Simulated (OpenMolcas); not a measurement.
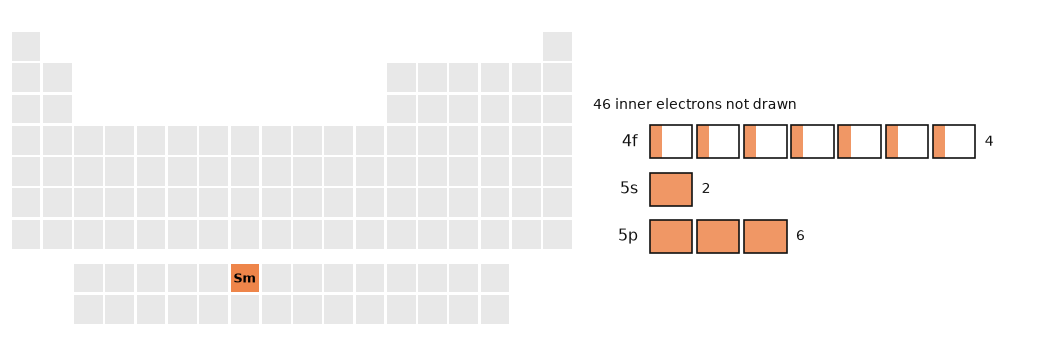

Left, the place of samarium in the periodic table; right, the outer shells of the leading configuration of the lowest level: a box for each of the 2l + 1 orbitals, shaded by the share of the shell that is filled, with the electron count at the right.

# Sm⁴⁺: multiconfigurational calculation (part 1 of 2)

- system: Sm⁴⁺.
- method: state-averaged CASSCF, active space 4 electrons in the shell 4f, basis ANO-RCC-VTZP, DKH2 scalar Hamiltonian, spin-orbit coupling by RASSI with atomic mean-field integrals (OpenMolcas)

### The input
```
&GATEWAY
Coord
1

Sm 0.0 0.0 0.0
Basis=ANO-RCC-VTZP
Group=XYZ
NoMove
AngMom=0.0 0.0 0.0
AMFI
&SEWARD
&RASSCF
FileOrb=start.orb
Symmetry=1
Spin=5
nActEl=4 0 0
Inactive=15 12
Ras2=0 7
CIRoot=35 35 1
SDav=35
CIMx=300
Iter=120 100
PrWF=0.3
OrbListing=Nothing
MaxOrb=0
Atom
>>> COPY $Project.JobIph JOB001
&RASSCF
FileOrb=start.orb
Symmetry=1
Spin=3
nActEl=4 0 0
Inactive=15 12
Ras2=0 7
CIRoot=210 210 1
SDav=210
CIMx=300
Iter=120 100
PrWF=0.3
OrbListing=Nothing
MaxOrb=0
Atom
>>> COPY $Project.JobIph JOB002
&RASSCF
FileOrb=start.orb
Symmetry=1
Spin=1
nActEl=4 0 0
Inactive=15 12
Ras2=0 7
CIRoot=196 196 1
SDav=196
CIMx=300
Iter=120 100
PrWF=0.3
OrbListing=Nothing
MaxOrb=0
Atom
>>> COPY $Project.JobIph JOB003
&RASSI
NrOfJobIphs=3 35 106 55
1 2 3 4 5 6 7 8 9 10 11 12 13 14 15 16 17 18 19 20 21 22 23 24 25 26 27
28 29 30 31 32 33 34 35
1 2 3 4 5 6 7 8 9 10 11 12 13 14 15 16 17 18 19 20 21 22 23 24 25 26 27
28 29 30 31 32 33 34 35 36 37 38 39 40 41 42 43 44 45 46 47 48 49 50 51
52 53 54 55 56 57 58 59 60 61 62 63 64 65 66 67 68 69 70 71 72 73 74 75
76 77 78 79 80 81 82 83 84 85 86 87 88 89 90 91 92 93 94 95 96 97 98 99
100 101 102 103 104 105 106
1 2 3 4 5 6 7 8 9 10 11 12 13 14 15 16 17 18 19 20 21 22 23 24 25 26 27
28 29 30 31 32 33 34 35 36 37 38 39 40 41 42 43 44 45 46 47 48 49 50 51
52 53 54 55
IphNames
JOB001
JOB002
JOB003
EJob
SpinOrbit
DIPRint=1.0
SOCoupling=1000.0
Subsets=2
Property=9
'ANGMOM' 1 'ANGMOM' 2 'ANGMOM' 3 'MLTPL  1' 1 'MLTPL  1' 2 'MLTPL  1' 3
'AMFI' 1 'AMFI' 2 'AMFI' 3
SOProperty=3
'ANGMOM' 1 'ANGMOM' 2 'ANGMOM' 3
```

The file start.orb holds starting orbitals from an earlier step. A driver script formed the levels outside the program, from RASSI's spin-orbit matrix and the active-space energies, averaged over the components of each term or state.

Hardware: 1 CPU thread, shared host.

Command:
```bash
OMP_NUM_THREADS=1 MOLCAS_MEM=2252 MOLCAS_PROJECT=a pymolcas a.inp > a.log  # once for each step of the input, in one work folder
```

### The program's output (extracts)
```
--- SEWARD ---
Basis set label: SM.ANO-RCC...8S7P5D3F2G1H.

      Electronic valence basis set:
      ------------------
      Associated Effective Charge  62.000000 au
      Associated Actual Charge     62.000000 au
      Nuclear Model: Point charge

      Shell  nPrim  nBasis  Cartesian Spherical Contaminant
         s      25       8        X
         p      22       7        X
         d      15       5                 X
         f      11       3                 X
         g       4       2                 X
         h       2       1                 X
                  Relativistic Douglas-Kroll-Hess integrals:
                    - DKH order of Hamiltonian: 2
                    - DKH order of Properties : 0
                  Atomic mean-field integrals
--- RASSCF ---
Wave function specifications:
      -----------------------------

      Number of closed shell electrons          54
      Number of electrons in active shells       4
      Max number of holes in RAS1 space          0
      Max nr of electrons in RAS3 space          0
      Number of inactive orbitals               27
      Number of active orbitals                  7
      Number of secondary orbitals              70
      Spin quantum number                      2.0
      State symmetry                             1
Orbital specifications:
      -----------------------

      Symmetry species                           1   2
                                                ag  au
      Frozen orbitals                            0   0
      Inactive orbitals                         15  12
      Active orbitals                            0   7
      RAS1 orbitals                              0   0
      RAS2 orbitals                              0   7
      RAS3 orbitals                              0   0
      Secondary orbitals                        36  34
      Deleted orbitals                           0   0
      Number of basis functions                 51  53
      Number of CSFs                            35
      Number of root(s) required                35
      Iter CI   SX   CI       RASSCF       Energy    max ROT     max BLB   max BLB  Level Ln srch  Step   QN
          iter iter root      energy       change     param      element    value   shift minimum  type update
 Nr of preliminary CI iterations:   1
      Total energies have been shifted. Add               -10000.00 au
        1   1    8    0  -415.05394582    0.00E+00   1.42E-01*  12  25 2 -5.56E-01*  0.00   0.00    SX    NO
        2   1    9    0  -415.51349831   -4.60E-01* -6.77E-02   10  24 1  1.90E-01*  0.00   0.00    SX    NO
        3   1    9    0  -415.55487754   -4.14E-02*  5.12E-02   11  25 1 -9.30E-02*  0.00   0.00    SX    NO
        4   1    9    0  -415.56808405   -1.32E-02*  3.75E-02   15  18 1 -6.41E-02*  0.00   0.00    SX    NO
        5   1    9    0  -415.57262085   -4.54E-03* -1.44E-02   10  24 1 -4.18E-02*  0.00   0.58    LS   YES
        6   1    8    0  -415.57739270   -4.77E-03* -2.80E-03   13  29 2  2.79E-03*  0.00   1.09    QN   YES
        7   1    6    0  -415.57744250   -4.98E-05*  6.07E-04   17  40 2 -7.78E-04*  0.00   0.83    QN   YES
        8   1    6    0  -415.57744623   -3.73E-06* -4.11E-05   15  18 1 -1.58E-04*  0.00   0.93    QN   YES
        9   1    5    0  -415.57744627   -4.66E-08*  4.48E-06   14  28 1 -7.74E-06   0.00   0.96    QN   YES
       10   1    3    0  -415.57744627   -2.87E-10  -1.96E-07   15  18 1 -1.66E-06   0.00   1.01    QN   YES
      Convergence after 10 iterations
       11   1    3    0  -415.57744627   -3.64E-12  -1.96E-07   15  18 1 -1.05E-07   0.00   1.01    QN   YES
      Natural orbitals and occupation numbers for root  1
      sym 2:   0.914968   0.360992   0.338630   0.891893   0.696142   0.649865   0.147510
      Natural orbitals and occupation numbers for root  2
      sym 2:   0.267277   0.235698   0.874642   0.354574   0.815979   0.775244   0.676586
      Natural orbitals and occupation numbers for root  3
      sym 2:   0.248664   0.405854   0.609301   0.297584   0.728586   0.956067   0.753944
::    RASSCF root number  1 Total energy: -10415.65365796
::    RASSCF root number  2 Total energy: -10415.65365796
::    RASSCF root number  3 Total energy: -10415.65365796
::    RASSCF root number  4 Total energy: -10415.65365796
::    RASSCF root number  5 Total energy: -10415.65365796
::    RASSCF root number  6 Total energy: -10415.65365796
::    RASSCF root number  7 Total energy: -10415.65365796
::    RASSCF root number  8 Total energy: -10415.65365796
::    RASSCF root number  9 Total energy: -10415.65365796
::    RASSCF root number 10 Total energy: -10415.65365796
::    RASSCF root number 11 Total energy: -10415.65365796
::    RASSCF root number 12 Total energy: -10415.65365796
::    RASSCF root number 13 Total energy: -10415.65365796
::    RASSCF root number 14 Total energy: -10415.57744627
::    RASSCF root number 15 Total energy: -10415.57744627
::    RASSCF root number 16 Total energy: -10415.57744627
::    RASSCF root number 17 Total energy: -10415.57744627
::    RASSCF root number 18 Total energy: -10415.57744627
::    RASSCF root number 19 Total energy: -10415.57744627
::    RASSCF root number 20 Total energy: -10415.57744627
::    RASSCF root number 21 Total energy: -10415.57744627
::    RASSCF root number 22 Total energy: -10415.53389674
::    RASSCF root number 23 Total energy: -10415.53389674
::    RASSCF root number 24 Total energy: -10415.53389674
::    RASSCF root number 25 Total energy: -10415.53389674
::    RASSCF root number 26 Total energy: -10415.53389674
::    RASSCF root number 27 Total energy: -10415.53389674
::    RASSCF root number 28 Total energy: -10415.53389674
::    RASSCF root number 29 Total energy: -10415.53389674
::    RASSCF root number 30 Total energy: -10415.53389674
--- RASSCF ---
Wave function specifications:
      -----------------------------

      Number of closed shell electrons          54
      Number of electrons in active shells       4
      Max number of holes in RAS1 space          0
      Max nr of electrons in RAS3 space          0
      Number of inactive orbitals               27
      Number of active orbitals                  7
      Number of secondary orbitals              70
      Spin quantum number                      1.0
      State symmetry                             1
Orbital specifications:
      -----------------------

      Symmetry species                           1   2
                                                ag  au
      Frozen orbitals                            0   0
      Inactive orbitals                         15  12
      Active orbitals                            0   7
      RAS1 orbitals                              0   0
      RAS2 orbitals                              0   7
      RAS3 orbitals                              0   0
      Secondary orbitals                        36  34
      Deleted orbitals                           0   0
      Number of basis functions                 51  53
      Number of CSFs                           210
      Number of root(s) required               210
      Iter CI   SX   CI       RASSCF       Energy    max ROT     max BLB   max BLB  Level Ln srch  Step   QN
          iter iter root      energy       change     param      element    value   shift minimum  type update
 Nr of preliminary CI iterations:   1
      Total energies have been shifted. Add               -10000.00 au
        1   1    3    0  -415.42317441    0.00E+00  -1.12E-02   15  31 2 -1.13E-02*  0.00   0.00    SX    NO
        2   1    8    0  -415.42375144   -5.77E-04*  5.11E-03   15  18 1  9.42E-03*  0.00   0.00    SX    NO
        3   1    8    0  -415.42384381   -9.24E-05*  3.84E-03   13  27 1  5.44E-03*  0.00   0.00    SX    NO
        4   1    8    0  -415.42388630   -4.25E-05* -2.67E-03   15  18 1  3.98E-03*  0.00   0.00    SX    NO
        5   1    8    0  -415.42390768   -2.14E-05* -1.09E-03   15  18 1 -2.79E-03*  0.00   0.59    LS   YES
        6   1    4    0  -415.42392848   -2.08E-05*  7.01E-06   13  27 1  2.39E-05   0.00   1.01    QN   YES
        7   1    4    0  -415.42392848   -1.12E-09   2.06E-06    9  18 1 -3.32E-06   0.00   0.90    QN   YES
      Convergence after  7 iterations
        8   1    4    0  -415.42392848   -4.18E-11   2.06E-06   15  18 1  4.60E-07   0.00   0.90    QN   YES
      Natural orbitals and occupation numbers for root  1
      sym 2:   0.599287   0.536444   0.590661   0.581041   0.558013   0.583740   0.550814
      Natural orbitals and occupation numbers for root  2
      sym 2:   0.539620   0.545505   0.574389   0.600033   0.584229   0.594833   0.561391
      Natural orbitals and occupation numbers for root  3
      sym 2:   0.554639   0.552732   0.581117   0.589018   0.563950   0.573078   0.585465
::    RASSCF root number  1 Total energy: -10415.56164393
::    RASSCF root number  2 Total energy: -10415.56164393
::    RASSCF root number  3 Total energy: -10415.56164393
::    RASSCF root number  4 Total energy: -10415.56164393
::    RASSCF root number  5 Total energy: -10415.56164393
::    RASSCF root number  6 Total energy: -10415.56164393
::    RASSCF root number  7 Total energy: -10415.56164393
::    RASSCF root number  8 Total energy: -10415.56164393
::    RASSCF root number  9 Total energy: -10415.56164393
::    RASSCF root number 10 Total energy: -10415.56164393
::    RASSCF root number 11 Total energy: -10415.56164393
::    RASSCF root number 12 Total energy: -10415.56164393
::    RASSCF root number 13 Total energy: -10415.56164393
::    RASSCF root number 14 Total energy: -10415.56164393
::    RASSCF root number 15 Total energy: -10415.56164393
::    RASSCF root number 16 Total energy: -10415.53645056
::    RASSCF root number 17 Total energy: -10415.53645056
::    RASSCF root number 18 Total energy: -10415.53645056
::    RASSCF root number 19 Total energy: -10415.53645056
::    RASSCF root number 20 Total energy: -10415.53645056
::    RASSCF root number 21 Total energy: -10415.53645056
::    RASSCF root number 22 Total energy: -10415.53645056
::    RASSCF root number 23 Total energy: -10415.53645056
::    RASSCF root number 24 Total energy: -10415.53645056
::    RASSCF root number 25 Total energy: -10415.53645056
::    RASSCF root number 26 Total energy: -10415.53645056
::    RASSCF root number 27 Total energy: -10415.52703297
::    RASSCF root number 28 Total energy: -10415.52703297
::    RASSCF root number 29 Total energy: -10415.52703297
::    RASSCF root number 30 Total energy: -10415.52703297
--- RASSCF ---
Wave function specifications:
      -----------------------------

      Number of closed shell electrons          54
      Number of electrons in active shells       4
      Max number of holes in RAS1 space          0
      Max nr of electrons in RAS3 space          0
      Number of inactive orbitals               27
      Number of active orbitals                  7
      Number of secondary orbitals              70
      Spin quantum number                      0.0
      State symmetry                             1
Orbital specifications:
      -----------------------

      Symmetry species                           1   2
                                                ag  au
      Frozen orbitals                            0   0
      Inactive orbitals                         15  12
      Active orbitals                            0   7
      RAS1 orbitals                              0   0
      RAS2 orbitals                              0   7
      RAS3 orbitals                              0   0
      Secondary orbitals                        36  34
      Deleted orbitals                           0   0
      Number of basis functions                 51  53
      Number of CSFs                           196
      Number of root(s) required               196
      Iter CI   SX   CI       RASSCF       Energy    max ROT     max BLB   max BLB  Level Ln srch  Step   QN
          iter iter root      energy       change     param      element    value   shift minimum  type update
 Nr of preliminary CI iterations:   1
      Total energies have been shifted. Add               -10000.00 au
        1   1    4    0  -415.34754696    0.00E+00   5.27E-03   15  31 2 -5.34E-03*  0.00   0.00    SX    NO
        2   1    8    0  -415.34769199   -1.45E-04*  2.34E-03   15  18 1  4.74E-03*  0.00   0.00    SX    NO
        3   1    8    0  -415.34771500   -2.30E-05*  1.75E-03   13  27 1  2.74E-03*  0.00   0.00    SX    NO
        4   1    8    0  -415.34772561   -1.06E-05* -1.20E-03   15  18 1  2.00E-03*  0.00   0.00    SX    NO
        5   1    8    0  -415.34773085   -5.24E-06*  4.93E-04   15  18 1 -1.39E-03*  0.00   0.59    LS   YES
        6   1    5    0  -415.34773589   -5.04E-06*  4.04E-06   13  27 1  7.39E-06   0.00   1.00    QN   YES
        7   1    4    0  -415.34773589   -1.58E-10   9.02E-07    9  18 1 -1.81E-06   0.00   0.81    QN   YES
      Convergence after  7 iterations
        8   1    4    0  -415.34773589   -3.64E-11   9.02E-07   15  18 1  2.42E-07   0.00   0.81    QN   YES
      Natural orbitals and occupation numbers for root  1
      sym 2:   0.338879   0.563463   0.291628   0.598803   0.830263   0.716836   0.660127
      Natural orbitals and occupation numbers for root  2
      sym 2:   0.829002   0.266275   0.698880   0.750973   0.559552   0.315943   0.579374
      Natural orbitals and occupation numbers for root  3
      sym 2:   0.748295   0.790481   0.825398   0.356524   0.571020   0.287582   0.420700
::    RASSCF root number  1 Total energy: -10415.50577098
::    RASSCF root number  2 Total energy: -10415.50577098
::    RASSCF root number  3 Total energy: -10415.50577098
::    RASSCF root number  4 Total energy: -10415.50577098
::    RASSCF root number  5 Total energy: -10415.50577098
::    RASSCF root number  6 Total energy: -10415.50577098
::    RASSCF root number  7 Total energy: -10415.50577098
::    RASSCF root number  8 Total energy: -10415.50577098
::    RASSCF root number  9 Total energy: -10415.50577098
::    RASSCF root number 10 Total energy: -10415.50577098
::    RASSCF root number 11 Total energy: -10415.50577098
::    RASSCF root number 12 Total energy: -10415.50577098
::    RASSCF root number 13 Total energy: -10415.50577098
::    RASSCF root number 14 Total energy: -10415.50577098
::    RASSCF root number 15 Total energy: -10415.50577098
::    RASSCF root number 16 Total energy: -10415.50577098
::    RASSCF root number 17 Total energy: -10415.50577098
::    RASSCF root number 18 Total energy: -10415.48940412
::    RASSCF root number 19 Total energy: -10415.48940412
::    RASSCF root number 20 Total energy: -10415.48940412
::    RASSCF root number 21 Total energy: -10415.48940412
::    RASSCF root number 22 Total energy: -10415.48940412
::    RASSCF root number 23 Total energy: -10415.47676499
::    RASSCF root number 24 Total energy: -10415.47676499
::    RASSCF root number 25 Total energy: -10415.47676499
::    RASSCF root number 26 Total energy: -10415.47676499
::    RASSCF root number 27 Total energy: -10415.47676499
::    RASSCF root number 28 Total energy: -10415.47676499
::    RASSCF root number 29 Total energy: -10415.47676499
::    RASSCF root number 30 Total energy: -10415.47676499
```

(Continued in part 2.) Outcome of the run: converged.

Timing: the OpenMolcas run behind this took 88 s (wall time) on one thread (processor not recorded).
